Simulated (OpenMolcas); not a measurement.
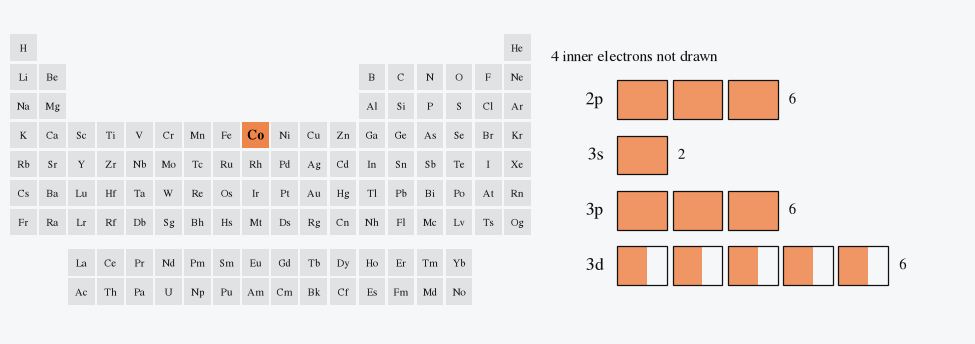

Left, the place of cobalt in the periodic table; right, the outer shells of the leading configuration of the lowest level: a box for each of the 2l + 1 orbitals, shaded by the share of the shell that is filled, with the electron count at the right.

# Multiconfigurational calculation for Co³⁺ (part 1 of 2)

- system: Co³⁺, among 6 point charges of −1.5 e at 1.86 Å, octahedron (Oh), whose field is part of the energies.
- method: state-averaged CASSCF, active space 6 electrons in the shell 3d, basis ANO-RCC-VTZP, DKH2 scalar Hamiltonian, spin-orbit coupling by RASSI with atomic mean-field integrals (OpenMolcas)

**The input**
```
&GATEWAY
Coord
1

Co 0.0 0.0 0.0
Basis=ANO-RCC-VTZP
Group=XYZ
NoMove
AngMom=0.0 0.0 0.0
AMFI
XField
3 Angstrom 0
1.860000 0.000000 0.000000 -1.500000
0.000000 1.860000 0.000000 -1.500000
0.000000 0.000000 1.860000 -1.500000
&SEWARD
&RASSCF
FileOrb=start.orb
Symmetry=1
Spin=5
nActEl=6 0 0
Inactive=3 6
Ras2=5 0
CIRoot=5 5 1
SDav=5
CIMx=300
Iter=120 100
PrWF=0.3
OrbListing=Nothing
MaxOrb=0
>>> COPY $Project.JobIph JOB001
&RASSCF
FileOrb=start.orb
Symmetry=1
Spin=3
nActEl=6 0 0
Inactive=3 6
Ras2=5 0
CIRoot=45 45 1
SDav=45
CIMx=300
Iter=120 100
PrWF=0.3
OrbListing=Nothing
MaxOrb=0
>>> COPY $Project.JobIph JOB002
&RASSCF
FileOrb=start.orb
Symmetry=1
Spin=1
nActEl=6 0 0
Inactive=3 6
Ras2=5 0
CIRoot=50 50 1
SDav=50
CIMx=300
Iter=120 100
PrWF=0.3
OrbListing=Nothing
MaxOrb=0
>>> COPY $Project.JobIph JOB003
&RASSI
NrOfJobIphs=3 5 45 50
1 2 3 4 5
1 2 3 4 5 6 7 8 9 10 11 12 13 14 15 16 17 18 19 20 21 22 23 24 25 26 27
28 29 30 31 32 33 34 35 36 37 38 39 40 41 42 43 44 45
1 2 3 4 5 6 7 8 9 10 11 12 13 14 15 16 17 18 19 20 21 22 23 24 25 26 27
28 29 30 31 32 33 34 35 36 37 38 39 40 41 42 43 44 45 46 47 48 49 50
IphNames
JOB001
JOB002
JOB003
EJob
SpinOrbit
DIPRint=1.0
SOCoupling=1000.0
Subsets=2
Property=9
'ANGMOM' 1 'ANGMOM' 2 'ANGMOM' 3 'MLTPL  1' 1 'MLTPL  1' 2 'MLTPL  1' 3
'AMFI' 1 'AMFI' 2 'AMFI' 3
SOProperty=3
'ANGMOM' 1 'ANGMOM' 2 'ANGMOM' 3
```

The file start.orb holds starting orbitals from an earlier step. A driver script formed the levels outside the program, from RASSI's spin-orbit matrix and the active-space energies, averaged over the components of each term or state.

Hardware: 1 thread of Intel Xeon (Sapphire Rapids), 12 GiB of memory available, shared host.

Command:
```bash
OMP_NUM_THREADS=1 MOLCAS_MEM=1689 MOLCAS_PROJECT=a pymolcas a.inp > a.log  # once for each step of the input, in one work folder
```

**Output (extracts)**
```
--- SEWARD ---
Basis set label: CO.ANO-RCC...6S5P3D2F1G.

      Electronic valence basis set:
      ------------------
      Associated Effective Charge  27.000000 au
      Associated Actual Charge     27.000000 au
      Nuclear Model: Point charge

      Shell  nPrim  nBasis  Cartesian Spherical Contaminant
         s      21       6        X
         p      15       5        X
         d      10       3                 X
         f       6       2                 X
         g       4       1                 X
                  Relativistic Douglas-Kroll-Hess integrals:
                    - DKH order of Hamiltonian: 2
                    - DKH order of Properties : 0
                  Atomic mean-field integrals
--- RASSCF ---
Wave function specifications:
      -----------------------------

      Number of closed shell electrons          18
      Number of electrons in active shells       6
      Max number of holes in RAS1 space          0
      Max nr of electrons in RAS3 space          0
      Number of inactive orbitals                9
      Number of active orbitals                  5
      Number of secondary orbitals              45
      Spin quantum number                      2.0
      State symmetry                             1
Orbital specifications:
      -----------------------

      Symmetry species                           1   2
                                                ag  au
      Frozen orbitals                            0   0
      Inactive orbitals                          3   6
      Active orbitals                            5   0
      RAS1 orbitals                              0   0
      RAS2 orbitals                              5   0
      RAS3 orbitals                              0   0
      Secondary orbitals                        22  23
      Deleted orbitals                           0   0
      Number of basis functions                 30  29
      Number of CSFs                             5
      Number of root(s) required                 5
      Iter CI   SX   CI       RASSCF       Energy    max ROT     max BLB   max BLB  Level Ln srch  Step   QN
          iter iter root      energy       change     param      element    value   shift minimum  type update
 Nr of preliminary CI iterations:   1
      Total energies have been shifted. Add                -1000.00 au
        1   1   10    0  -397.20070658    0.00E+00  -1.66E-01*   8  16 1  5.02E-01*  0.12   0.00    SX    NO
        2   1    9    0  -397.47774054   -2.77E-01*  4.75E-02    4  10 2  3.40E-01*  0.58   0.00    SX    NO
        3   1    8    0  -397.52336552   -4.56E-02* -2.46E-02    6  12 2 -9.81E-02*  0.38   0.00    SX    NO
        4   1    8    0  -397.52937440   -6.01E-03*  1.08E-02    4  10 2  5.49E-02*  0.46   0.00    SX    NO
        5   1    8    0  -397.53082964   -1.46E-03*  3.39E-03    6  12 2 -2.39E-02*  0.42   0.69    QN   YES
        6   1    6    0  -397.53121354   -3.84E-04*  1.24E-04    6  14 1  3.46E-04*  0.43   1.01    QN   YES
        7   1    5    0  -397.53121366   -1.24E-07*  4.17E-05    6  14 1  7.75E-05   0.43   1.30    QN   YES
        8   1    4    0  -397.53121367   -9.80E-09   2.37E-06    4  12 1 -5.91E-06   0.43   1.03    QN   YES
      Convergence after  8 iterations
        9   1    4    0  -397.53121367   -6.71E-11   2.37E-06    4  12 1 -1.07E-06   0.43   1.03    QN   YES
      Natural orbitals and occupation numbers for root  1
      sym 1:   1.000000   2.000000   1.000000   1.000000   1.000000
      Natural orbitals and occupation numbers for root  2
      sym 1:   1.000000   1.000000   1.000000   2.000000   1.000000
      Natural orbitals and occupation numbers for root  3
      sym 1:   2.000000   1.000000   1.000000   1.000000   1.000000
::    RASSCF root number  1 Total energy:  -1397.53837765
::    RASSCF root number  2 Total energy:  -1397.53837765
::    RASSCF root number  3 Total energy:  -1397.53837765
::    RASSCF root number  4 Total energy:  -1397.52046770
::    RASSCF root number  5 Total energy:  -1397.52046770
--- RASSCF ---
Wave function specifications:
      -----------------------------

      Number of closed shell electrons          18
      Number of electrons in active shells       6
      Max number of holes in RAS1 space          0
      Max nr of electrons in RAS3 space          0
      Number of inactive orbitals                9
      Number of active orbitals                  5
      Number of secondary orbitals              45
      Spin quantum number                      1.0
      State symmetry                             1
Orbital specifications:
      -----------------------

      Symmetry species                           1   2
                                                ag  au
      Frozen orbitals                            0   0
      Inactive orbitals                          3   6
      Active orbitals                            5   0
      RAS1 orbitals                              0   0
      RAS2 orbitals                              5   0
      RAS3 orbitals                              0   0
      Secondary orbitals                        22  23
      Deleted orbitals                           0   0
      Number of basis functions                 30  29
      Number of CSFs                            45
      Number of root(s) required                45
      Iter CI   SX   CI       RASSCF       Energy    max ROT     max BLB   max BLB  Level Ln srch  Step   QN
          iter iter root      energy       change     param      element    value   shift minimum  type update
 Nr of preliminary CI iterations:   1
      Total energies have been shifted. Add                -1000.00 au
        1   1    7    0  -397.35219650    0.00E+00   7.61E-03    8  16 1 -2.16E-02*  0.43   0.00    SX    NO
        2   1    8    0  -397.35290444   -7.08E-04*  1.68E-03    5  10 2 -1.75E-02*  0.41   0.00    SX    NO
        3   1    7    0  -397.35299642   -9.20E-05*  1.26E-03    5  10 2  4.41E-03*  0.42   0.00    SX    NO
        4   1    7    0  -397.35301441   -1.80E-05*  5.06E-04    5  10 2 -3.08E-03*  0.41   0.00    SX    NO
        5   1    7    0  -397.35301838   -3.97E-06*  1.80E-04    5  10 2  1.26E-03*  0.42   0.68    QN   YES
        6   1    5    0  -397.35301957   -1.20E-06* -5.26E-06    5  10 2 -3.22E-05   0.42   1.00    QN   YES
        7   1    4    0  -397.35301958   -1.21E-09   1.60E-06    5  10 2 -9.16E-06   0.42   1.31    QN   YES
      Convergence after  7 iterations
        8   1    4    0  -397.35301958   -7.48E-11   1.60E-06    8  16 1  1.59E-07   0.42   1.31    QN   YES
      Natural orbitals and occupation numbers for root  1
      sym 1:   1.775933   1.748658   1.011474   1.169938   0.293997
      Natural orbitals and occupation numbers for root  2
      sym 1:   1.758480   0.281833   1.160353   1.775003   1.024331
      Natural orbitals and occupation numbers for root  3
      sym 1:   1.775788   0.997013   1.180943   1.738627   0.307629
::    RASSCF root number  1 Total energy:  -1397.42830282
::    RASSCF root number  2 Total energy:  -1397.42830282
::    RASSCF root number  3 Total energy:  -1397.42830282
::    RASSCF root number  4 Total energy:  -1397.42218417
::    RASSCF root number  5 Total energy:  -1397.42218417
::    RASSCF root number  6 Total energy:  -1397.42218417
::    RASSCF root number  7 Total energy:  -1397.41573405
::    RASSCF root number  8 Total energy:  -1397.41573405
::    RASSCF root number  9 Total energy:  -1397.41573405
::    RASSCF root number 10 Total energy:  -1397.41041009
::    RASSCF root number 11 Total energy:  -1397.41041009
::    RASSCF root number 12 Total energy:  -1397.40332913
::    RASSCF root number 13 Total energy:  -1397.40332913
::    RASSCF root number 14 Total energy:  -1397.40332913
::    RASSCF root number 15 Total energy:  -1397.39893712
::    RASSCF root number 16 Total energy:  -1397.39893712
::    RASSCF root number 17 Total energy:  -1397.39893712
::    RASSCF root number 18 Total energy:  -1397.39247474
::    RASSCF root number 19 Total energy:  -1397.39226185
::    RASSCF root number 20 Total energy:  -1397.39226185
::    RASSCF root number 21 Total energy:  -1397.39226185
::    RASSCF root number 22 Total energy:  -1397.38946478
::    RASSCF root number 23 Total energy:  -1397.38946478
::    RASSCF root number 24 Total energy:  -1397.38946478
::    RASSCF root number 25 Total energy:  -1397.38257402
::    RASSCF root number 26 Total energy:  -1397.38257402
::    RASSCF root number 27 Total energy:  -1397.37525252
::    RASSCF root number 28 Total energy:  -1397.37341138
::    RASSCF root number 29 Total energy:  -1397.37341138
::    RASSCF root number 30 Total energy:  -1397.37341138
--- RASSCF ---
Wave function specifications:
      -----------------------------

      Number of closed shell electrons          18
      Number of electrons in active shells       6
      Max number of holes in RAS1 space          0
      Max nr of electrons in RAS3 space          0
      Number of inactive orbitals                9
      Number of active orbitals                  5
      Number of secondary orbitals              45
      Spin quantum number                      0.0
      State symmetry                             1
Orbital specifications:
      -----------------------

      Symmetry species                           1   2
                                                ag  au
      Frozen orbitals                            0   0
      Inactive orbitals                          3   6
      Active orbitals                            5   0
      RAS1 orbitals                              0   0
      RAS2 orbitals                              5   0
      RAS3 orbitals                              0   0
      Secondary orbitals                        22  23
      Deleted orbitals                           0   0
      Number of basis functions                 30  29
      Number of CSFs                            50
      Number of root(s) required                50
      Iter CI   SX   CI       RASSCF       Energy    max ROT     max BLB   max BLB  Level Ln srch  Step   QN
          iter iter root      energy       change     param      element    value   shift minimum  type update
 Nr of preliminary CI iterations:   1
      Total energies have been shifted. Add                -1000.00 au
        1   1    7    0  -397.26433255    0.00E+00   4.07E-03    7  15 1 -1.04E-02*  0.41   0.00    SX    NO
        2   1    8    0  -397.26450669   -1.74E-04*  9.50E-04    5  12 2 -8.57E-03*  0.40   0.00    SX    NO
        3   1    7    0  -397.26453020   -2.35E-05*  7.21E-04    5  12 2  2.27E-03*  0.41   0.00    SX    NO
        4   1    7    0  -397.26453497   -4.78E-06*  2.89E-04    5  12 2 -1.56E-03*  0.41   0.00    SX    NO
        5   1    7    0  -397.26453607   -1.10E-06* -1.07E-04    5  12 2  6.62E-04*  0.41   0.67    QN   YES
        6   1    4    0  -397.26453642   -3.45E-07*  3.38E-06    5  12 2 -1.54E-05   0.41   1.00    QN   YES
        7   1    4    0  -397.26453642   -2.85E-10  -1.09E-06    5  12 2 -4.24E-06   0.41   1.34    QN   YES
      Convergence after  7 iterations
        8   1    4    0  -397.26453642   -1.91E-11  -1.09E-06    8  16 1  6.61E-08   0.41   1.34    QN   YES
      Natural orbitals and occupation numbers for root  1
      sym 1:   1.887571   1.887571   0.168643   1.887571   0.168643
      Natural orbitals and occupation numbers for root  2
      sym 1:   1.924135   1.023275   0.173108   1.900859   0.978623
      Natural orbitals and occupation numbers for root  3
      sym 1:   1.701760   1.924187   0.356040   1.222324   0.795690
::    RASSCF root number  1 Total energy:  -1397.38291984
::    RASSCF root number  2 Total energy:  -1397.37344742
::    RASSCF root number  3 Total energy:  -1397.37344742
::    RASSCF root number  4 Total energy:  -1397.37344742
::    RASSCF root number  5 Total energy:  -1397.36423168
::    RASSCF root number  6 Total energy:  -1397.36423168
::    RASSCF root number  7 Total energy:  -1397.36423168
::    RASSCF root number  8 Total energy:  -1397.35585309
::    RASSCF root number  9 Total energy:  -1397.35585309
::    RASSCF root number 10 Total energy:  -1397.35241627
::    RASSCF root number 11 Total energy:  -1397.35152417
::    RASSCF root number 12 Total energy:  -1397.35043519
::    RASSCF root number 13 Total energy:  -1397.35043519
::    RASSCF root number 14 Total energy:  -1397.35043519
::    RASSCF root number 15 Total energy:  -1397.34799336
::    RASSCF root number 16 Total energy:  -1397.34799336
::    RASSCF root number 17 Total energy:  -1397.34799336
::    RASSCF root number 18 Total energy:  -1397.34142226
::    RASSCF root number 19 Total energy:  -1397.34142226
::    RASSCF root number 20 Total energy:  -1397.33440288
::    RASSCF root number 21 Total energy:  -1397.33440288
::    RASSCF root number 22 Total energy:  -1397.33440288
::    RASSCF root number 23 Total energy:  -1397.31264170
::    RASSCF root number 24 Total energy:  -1397.30844761
::    RASSCF root number 25 Total energy:  -1397.30844761
::    RASSCF root number 26 Total energy:  -1397.30844761
::    RASSCF root number 27 Total energy:  -1397.29267999
::    RASSCF root number 28 Total energy:  -1397.29267999
::    RASSCF root number 29 Total energy:  -1397.26868594
::    RASSCF root number 30 Total energy:  -1397.26515870
```

(Continued in part 2.) Outcome of the run: converged.

Timing: the OpenMolcas run behind this took 29 s (wall time) on one thread of Intel Xeon Platinum 8488C (Sapphire Rapids). The machine was shared, so the time is rough.
